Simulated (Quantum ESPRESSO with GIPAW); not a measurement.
# Chemical-shift anisotropy of ¹²⁵Te in NbCu₃Te₄

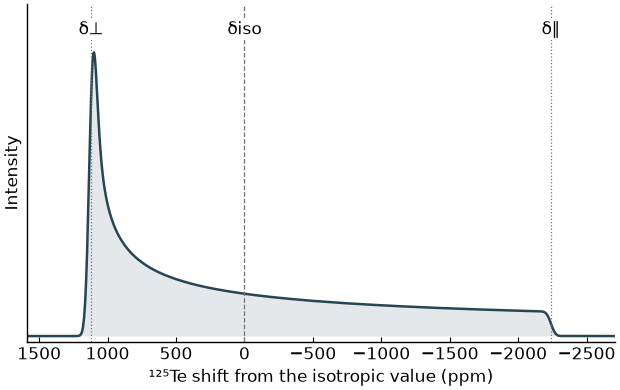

NbCu₃Te₄ (space group P4̄3m, No. 215). The magnetic shielding tensors come from a GIPAW calculation (PBEsol, Quantum ESPRESSO), after the atoms had been relaxed in the given cell. The plot shows what the Te site would give in a powder that doesn't spin, from the shielding tensor alone; couplings to other nuclei are left out, and 61 ppm of broadening is added. No reference line is used, so all values count from the isotropic shift.

Each Te atom has three Cu and one Nb at 2.61 to 2.65 Å. Two of the three principal shifts coincide, so the pattern has one high edge at δ⊥ = 1120.2 ppm, where the field lies across the unique axis, and runs out at δ∥ = −2240.4 ppm, where it lies along it. Far more crystallites have the axis across the field than along it, which is why the edge at δ⊥ is the high one. The span is 3360.6 ppm and the skew 1.00. Fast spinning at the magic angle would gather all this into one line at zero, the mean of the three. No spin–orbit coupling is included, which matters for Te and for light atoms bound to it. The structure is taken as given: this run doesn't tell whether it is the form that the compound takes at room conditions.

Wall times in the study that this comes from, which may hold more runs than are used here (PBEsol, NbCu3Te4, 8 atoms, k-mesh 8×8×8, cutoff 55 Ry), all on 4 MPI ranks of AMD EPYC 7B13 (Zen 3), shared host:

| program | run | wall time |
| --- | --- | --- |
| Quantum ESPRESSO's pw.x | SCF | 2.8 min |
| Quantum ESPRESSO's gipaw.x | NMR shieldings | 21 min |

Each time is that of one step. Some steps read the files of earlier runs, which need not all be listed here.

[This study's Quantum ESPRESSO runs used a patched development version (8.0dev).]
